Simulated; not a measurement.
**C4H3N: a spread of methods and bases**

Aim: run C4H3N under a spread of inputs, and see what each costs and gives.

Method: the settings change from run to run; program: unnamed code, Gaussian basis.

## Step 1: The relaxed structure

The structure was relaxed beforehand with PBE0-D4 in a triple-zeta def2 set.

SMILES `C#CN=C=C`, 8 atoms, charge 0, spin multiplicity 1.

Atoms are counted from 1 here; the program's logs count them from 0.

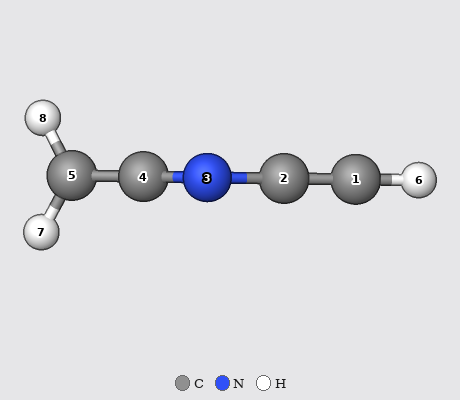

The geometry (carbon grey, nitrogen blue, hydrogen white); atoms are numbered from 1 in the order of the file.

## Step 2: RPBE/def2-mTZVP

Options: charge -1, multiplicity 2, D3(BJ) dispersion.

Contents of in.yaml:

```yaml
crystal:
  periodic: [false, false, false]
  atoms:
    - {symbol: C, position_ang: [0.468698, 1.254287, 2.249589]}
    - {symbol: C, position_ang: [0.191613, 0.422811, 1.427306]}
    - {symbol: N, position_ang: [-0.136097, -0.580881, 0.623930]}
    - {symbol: C, position_ang: [-0.195086, -0.630371, -0.594001]}
    - {symbol: C, position_ang: [-0.293117, -0.802619, -1.878603]}
    - {symbol: H, position_ang: [0.718731, 2.008733, 2.955717]}
    - {symbol: H, position_ang: [0.563993, -1.131050, -2.452427]}
    - {symbol: H, position_ang: [-1.226536, -0.598109, -2.387211]}
basis:
  gaussian: {orbitals: def2-mTZVP}
total_charge: -1
magnetization: {spin_polarized: true, initial_magnetization: 1}
hamiltonian: {xc: {name: RPBE}, dispersion: d3bj}
```

Launch:

```console
dft run in.yaml --threads 2 --pin off --events-out ev --progress --plain --max-ram 4352MiB
```

The log of the run:

```text
Functional definition: RPBE
  name "RPBE"
  cite "Hammer, Hansen & Nørskov, Phys. Rev. B 59, 7413 (1999) doi:10.1103/PhysRevB.59.7413"
  cite "Perdew, Burke & Ernzerhof, Phys. Rev. Lett. 77, 3865 (1996) doi:10.1103/PhysRevLett.77.3865"
  parameter kappa = 0.804
  parameter beta = 0.06672455060314922
  exchange = rpbe_x(kappa = kappa, mu = beta*pi^2/3)
  correlation = pbe_c(beta = beta)
1006 factors; their error is unknown
mean field evaluation 1: about -5675.1867 eV, gradient 4.5e1 eV
mean field evaluation 2: about -5658.3983 eV, gradient 6.8e1 eV
mean field evaluation 4: about -5684.5937 eV, gradient 4.8e0 eV
mean field evaluation 8: about -5684.7048 eV, gradient 2.6e-1 eV
mean field evaluation 16: about -5684.6798 eV, gradient 1.8e-3 eV
mean field evaluation 32: about -5684.6429 eV, gradient 2.2e0 eV
mean field -5684.67983117 eV, -208.9081305813 hartree, gradient 4.4e-5 eV, S^2 0.754065; 2 other end points of the search recorded, 0 dependent functions left out
reference -5684.67987094 eV, -208.9081320425 hartree; 18, 17 occupied and 86, 87 virtual orbitals, 1006 factors
Total energy: -5685.44445385 eV, -208.9362299463 hartree
```

It took 2 s on 2 threads of Intel Xeon Platinum 8488C, shared host.

⟨S²⟩ 0.754.

## Step 3: wB97/def2-mTZVPP

Options: multiplicity 3, finite nuclei.

in.yaml: that of step 2 with these lines changed.

```diff
@@ -12,5 +12,5 @@
 basis:
-  gaussian: {orbitals: def2-mTZVP}
-total_charge: -1
-magnetization: {spin_polarized: true, initial_magnetization: 1}
-hamiltonian: {xc: {name: RPBE}, dispersion: d3bj}
+  gaussian: {orbitals: def2-mTZVPP, nuclear_model: gaussian}
+magnetization: {spin_polarized: true, initial_magnetization: 2}
+hamiltonian: {xc: {name: wB97}}
+output: {forces: true}
```

Same command.

The log of the run:

```text
Functional definition: wB97
  name "wB97"
  cite "Chai & Head-Gordon, J. Chem. Phys. 128, 084106 (2008) doi:10.1063/1.2834918"
  cite "Becke, J. Chem. Phys. 107, 8554 (1997) doi:10.1063/1.475007"
  parameter omega = 0.4/bohr
  parameter cx1 = 1.13116
  parameter cx2 = -2.74915
  parameter cx3 = 12.0900
  parameter cx4 = -5.71642
  parameter css1 = -2.55352
  parameter css2 = 11.8926
  parameter css3 = -26.9452
  parameter css4 = 17.0927
  parameter cos1 = 3.99051
  parameter cos2 = -17.0066
  parameter cos3 = 1.07292
  parameter cos4 = 8.88211
  # The coefficients of nought are those of the uniform gas.
  exchange = spin_sum(e_x_unif_sr(omega)*poly(b97_u_x, 1, cx1, cx2, cx3, cx4)) + exact_x_lr(omega)
  correlation = spin_sum(e_c_pw_same_spin*poly(b97_u_same, 1, css1, css2, css3, css4))
      + integral(e_c_pw_opposite_spin*poly(b97_u_opposite, 1, cos1, cos2, cos3, cos4))
1064 factors; their error is unknown
330 factors; integrals over basis functions are off by at most 2.3e-5 eV
mean field evaluation 1: about -5676.8570 eV, gradient 2.3e1 eV
mean field evaluation 2: about -5678.7829 eV, gradient 1.3e1 eV
mean field evaluation 4: about -5679.5641 eV, gradient 1.6e0 eV
mean field evaluation 8: about -5679.6185 eV, gradient 2.2e-1 eV
mean field evaluation 16: about -5679.6011 eV, gradient 1.3e-2 eV
mean field evaluation 32: about -5679.5506 eV, gradient 2.2e0 eV
mean field -5679.60114355 eV, -208.7214922534 hartree, gradient 2.4e-5 eV, S^2 2.049910; 6 other end points of the search recorded, 0 dependent functions left out
the calculation of the forces begins
reference -5679.60113571 eV, -208.7214919653 hartree; 18, 16 occupied and 97, 99 virtual orbitals, 1064 factors
Total energy: -5679.60113571 eV, -208.7214919653 hartree
Atom 0 at     0.468698     1.254287     2.249589 Å, force     0.283787     0.865934     0.719503 eV/Å
Atom 1 at     0.191613     0.422811     1.427306 Å, force    -0.793608    -2.622187    -0.352601 eV/Å
Atom 2 at    -0.136097    -0.580881     0.623930 Å, force     1.037557     3.081964     3.300581 eV/Å
Atom 3 at    -0.195086    -0.630371    -0.594001 Å, force    -0.305292    -0.977237    -0.414945 eV/Å
Atom 4 at    -0.293117    -0.802619    -1.878603 Å, force    -0.153561    -0.280336    -1.917779 eV/Å
Atom 5 at     0.718731     2.008733     2.955717 Å, force     0.025607     0.083460     0.020202 eV/Å
Atom 6 at     0.563993    -1.131050    -2.452427 Å, force     0.200716    -0.149853    -0.686361 eV/Å
Atom 7 at    -1.226536    -0.598109    -2.387211 Å, force    -0.295206    -0.001744    -0.668600 eV/Å
Dipole moment:    -0.025137    -0.030642    -0.439407 e Å
```

It took 12 s on 2 threads of Intel Xeon Platinum 8488C, shared host; peak memory 0.36 GiB.

Largest force 4.633 eV/Å, dipole 2.12 D, ⟨S²⟩ 2.050.

## Step 4: r2SCAN0/def2-TZVP

This run has multiplicity 3, restricted open-shell orbitals.

in.yaml: that of step 3 with these lines changed.

```diff
@@ -12,5 +12,5 @@
 basis:
-  gaussian: {orbitals: def2-mTZVPP, nuclear_model: gaussian}
-magnetization: {spin_polarized: true, initial_magnetization: 2}
-hamiltonian: {xc: {name: wB97}}
+  gaussian: {orbitals: def2-TZVP}
+magnetization: {spin_polarized: false, initial_magnetization: 2}
+hamiltonian: {xc: {name: r2SCAN0}}
 output: {forces: true}
```

The command is unchanged.

The log of the run:

```text
Functional definition: r2SCAN0
  name "r2SCAN0"
  cite "Bursch, Neugebauer, Ehlert & Grimme, J. Chem. Phys. 156, 134105 (2022) doi:10.1063/5.0086040"
  cite "Furness, Kaplan, Ning, Perdew & Sun, J. Phys. Chem. Lett. 11, 8208 (2020) doi:10.1021/acs.jpclett.0c02405"
  cite "Furness, Kaplan, Ning, Perdew & Sun, J. Phys. Chem. Lett. 11, 9248 (2020) doi:10.1021/acs.jpclett.0c03077"
  parent r2scan
  parameter a = 0.25
  parameter k0 = 0.174
  parameter k1 = 0.065
  parameter a1 = 4.9479
  exchange = (1 - a)*r2scan_x(k0 = k0, k1 = k1, a1 = a1) + a*exact_x
  correlation = r2scan_c
1007 factors; their error is unknown
mean field evaluation 1: about -5672.1626 eV, gradient 4.6e1 eV
mean field evaluation 2: about -5673.0183 eV, gradient 3.7e1 eV
mean field evaluation 4: about -5677.2084 eV, gradient 2.3e0 eV
mean field evaluation 8: about -5677.2330 eV, gradient 3.7e-1 eV
mean field evaluation 16: about -5677.2526 eV, gradient 3.1e-3 eV
mean field evaluation 32: about -5677.2062 eV, gradient 3.2e0 eV
mean field -5677.25262069 eV, -208.6351856301 hartree, gradient 2.2e-5 eV, S^2 2.000000; 7 other end points of the search recorded, 0 dependent functions left out
the calculation of the forces begins
reference -5677.25263118 eV, -208.6351860157 hartree; 18, 16 occupied and 155, 157 virtual orbitals, 1007 factors
Total energy: -5677.25263118 eV, -208.6351860157 hartree
Atom 0 at     0.468698     1.254287     2.249589 Å, force     0.371944     1.121844     1.052932 eV/Å
Atom 1 at     0.191613     0.422811     1.427306 Å, force    -1.122457    -3.613697    -1.287876 eV/Å
Atom 2 at    -0.136097    -0.580881     0.623930 Å, force     1.316774     3.981443     3.623233 eV/Å
Atom 3 at    -0.195086    -0.630371    -0.594001 Å, force    -0.346877    -1.057247    -0.902439 eV/Å
Atom 4 at    -0.293117    -0.802619    -1.878603 Å, force    -0.098775    -0.190660    -1.147176 eV/Å
Atom 5 at     0.718731     2.008733     2.955717 Å, force    -0.042748    -0.120804    -0.190297 eV/Å
Atom 6 at     0.563993    -1.131050    -2.452427 Å, force     0.064324    -0.091416    -0.577790 eV/Å
Atom 7 at    -1.226536    -0.598109    -2.387211 Å, force    -0.142185    -0.029464    -0.570586 eV/Å
Dipole moment:    -0.009469     0.009789    -0.339425 e Å
```

Wall time 10 s (2 threads of Intel Xeon Platinum 8488C, shared host); peak memory 0.48 GiB.

Largest force 5.542 eV/Å, dipole 1.63 D.

## Step 5: B2GP-PLYP/6-31G

Set apart from the defaults: finite nuclei, relativity set to scalar, the search for lower states set to off.

in.yaml: that of step 4 with these lines changed.

```diff
@@ -12,5 +12,5 @@
 basis:
-  gaussian: {orbitals: def2-TZVP}
-magnetization: {spin_polarized: false, initial_magnetization: 2}
-hamiltonian: {xc: {name: r2SCAN0}}
+  gaussian: {orbitals: 6-31G, nuclear_model: gaussian}
+hamiltonian: {xc: {name: B2GP-PLYP}, pseudopotentials: {relativity: scalar}}
+scf: {lower_state_search: off}
 output: {forces: true}
```

The command is unchanged.

The log of the run:

```text
Functional definition: B2GP-PLYP
  name "B2GP-PLYP"
  cite "Karton, Tarnopolsky, Lamère, Schatz & Martin, J. Phys. Chem. A 112, 12868 (2008) doi:10.1021/jp801805p"
  cite "Becke, Phys. Rev. A 38, 3098 (1988) doi:10.1103/PhysRevA.38.3098"
  cite "Lee, Yang & Parr, Phys. Rev. B 37, 785 (1988) doi:10.1103/PhysRevB.37.785"
  parameter a = 0.65
  parameter c = 0.36
  exchange = (1 - a)*b88_x + a*exact_x
  correlation = (1 - c)*lyp_c + c*(mp2_os + mp2_ss)
these checks for a lower state are left out or cut short: starts, cluster_reference, orbital_swaps, neighbouring_geometries, increment
736 factors; integrals over basis functions are off by at most 2.6e-4 eV
mean field evaluation 1: about -5665.4966 eV, gradient 3.0e1 eV
mean field evaluation 2: about -5665.5070 eV, gradient 3.0e1 eV
mean field evaluation 4: about -5667.7861 eV, gradient 4.9e0 eV
mean field evaluation 8: about -5667.8597 eV, gradient 1.0e-1 eV
mean field evaluation 16: about -5667.8593 eV, gradient 1.9e-5 eV
mean field -5667.85932711 eV, -208.2899884581 hartree, gradient 5.1e-6 eV, S^2 0.000000; 0 other end points of the search recorded, 0 dependent functions left out
5 core orbitals not correlated: weight in the atoms' cores, before any rotation towards them, 1.000 or more for the frozen orbitals, at most 0.000 for the correlated occupied ones
reference -5667.85942555 eV, -208.2899920760 hartree; 12, 12 occupied and 34, 34 virtual orbitals, 736 factors
second order -15.05693193 eV of doubles, -0.00000000 eV of singles
the calculation of the forces begins
Total energy: -5673.27992105 eV, -208.4891916113 hartree
Relativity: scalar
Atom 0 at     0.468698     1.254287     2.249589 Å, force     0.437212     1.309055     1.317088 eV/Å
Atom 1 at     0.191613     0.422811     1.427306 Å, force    -0.102202    -0.331983    -0.103685 eV/Å
Atom 2 at    -0.136097    -0.580881     0.623930 Å, force    -0.133981    -0.546058     0.790264 eV/Å
Atom 3 at    -0.195086    -0.630371    -0.594001 Å, force    -0.093573    -0.220003    -0.773643 eV/Å
Atom 4 at    -0.293117    -0.802619    -1.878603 Å, force    -0.074502    -0.129114    -0.996776 eV/Å
Atom 5 at     0.718731     2.008733     2.955717 Å, force    -0.012495    -0.036243    -0.045796 eV/Å
Atom 6 at     0.563993    -1.131050    -2.452427 Å, force    -0.094147     0.002305    -0.090655 eV/Å
Atom 7 at    -1.226536    -0.598109    -2.387211 Å, force     0.073689    -0.047960    -0.096797 eV/Å
Dipole moment:     0.052034     0.200820    -0.211770 e Å
Checks for a lower state left out: starts, cluster_reference, orbital_swaps, neighbouring_geometries, increment
```

It took 1.6 s on 2 threads of Intel Xeon Platinum 8488C, shared host.

Largest force 1.908 eV/Å, dipole 1.42 D.

## Step 6: PBE/6-31G*

This run has charge +1, multiplicity 2, atoms shaken by 0.03 Å, D4 dispersion.

Contents of in.yaml:

```yaml
crystal:
  periodic: [false, false, false]
  atoms:
    - {symbol: C, position_ang: [0.488566, 1.257861, 2.262514]}
    - {symbol: C, position_ang: [0.148002, 0.417459, 1.435390]}
    - {symbol: N, position_ang: [-0.148696, -0.636089, 0.671795]}
    - {symbol: C, position_ang: [-0.236913, -0.591736, -0.577806]}
    - {symbol: C, position_ang: [-0.296203, -0.837998, -1.875812]}
    - {symbol: H, position_ang: [0.734591, 1.977868, 2.919877]}
    - {symbol: H, position_ang: [0.571856, -1.140932, -2.452547]}
    - {symbol: H, position_ang: [-1.194970, -0.625983, -2.390085]}
basis:
  gaussian: {orbitals: "6-31G*"}
total_charge: 1
magnetization: {spin_polarized: true, initial_magnetization: 1}
hamiltonian: {xc: {name: PBE}, dispersion: d4}
output: {forces: true}
```

Launched as before.

The log of the run:

```text
Functional definition: PBE
  name "PBE"
  cite "Perdew, Burke & Ernzerhof, Phys. Rev. Lett. 77, 3865 (1996) doi:10.1103/PhysRevLett.77.3865"
  parent pbe
  parameter kappa = 0.804
  parameter beta = 0.06672455060314922
  exchange = pbe_x(kappa = kappa, mu = beta*pi^2/3)
  correlation = pbe_c(beta = beta)
956 factors; their error is unknown
mean field evaluation 1: about -5657.5325 eV, gradient 4.3e1 eV
mean field evaluation 2: about -5632.4811 eV, gradient 7.8e1 eV
mean field evaluation 4: about -5665.1825 eV, gradient 1.6e1 eV
mean field evaluation 8: about -5666.9467 eV, gradient 6.6e-1 eV
mean field evaluation 16: about -5666.8941 eV, gradient 2.3e-3 eV
mean field evaluation 32: about -5666.8688 eV, gradient 1.9e0 eV
mean field -5666.89409426 eV, -208.2545168054 hartree, gradient 3.8e-5 eV, S^2 0.759875; 4 other end points of the search recorded, 0 dependent functions left out
the calculation of the forces begins
reference -5666.89411914 eV, -208.2545177196 hartree; 17, 16 occupied and 64, 65 virtual orbitals, 956 factors
Total energy: -5667.00978790 eV, -208.2587684680 hartree
Atom 0 at     0.488566     1.257861     2.262514 Å, force    -0.792755    -2.116340    -1.734119 eV/Å
Atom 1 at     0.148002     0.417459     1.435390 Å, force    -0.298323    -1.794809     0.201749 eV/Å
Atom 2 at    -0.148696    -0.636089     0.671795 Å, force     0.403697     2.939796    -1.855457 eV/Å
Atom 3 at    -0.236913    -0.591736    -0.577806 Å, force     0.100123    -1.743817     1.678890 eV/Å
Atom 4 at    -0.296203    -0.837998    -1.875812 Å, force     0.614036     0.034988     0.446520 eV/Å
Atom 5 at     0.734591     1.977868     2.919877 Å, force     0.881731     2.587674     2.267430 eV/Å
Atom 6 at     0.571856    -1.140932    -2.452547 Å, force     0.432298    -0.180337    -0.133826 eV/Å
Atom 7 at    -1.194970    -0.625983    -2.390085 Å, force    -1.340807     0.272844    -0.871188 eV/Å
Dipole moment:     0.041664     0.162512    -0.308525 e Å
```

Wall time 1.6 s (2 threads of Intel Xeon Platinum 8488C, shared host).

Largest force 3.552 eV/Å, ⟨S²⟩ 0.760.

[end of part 1 of 2]
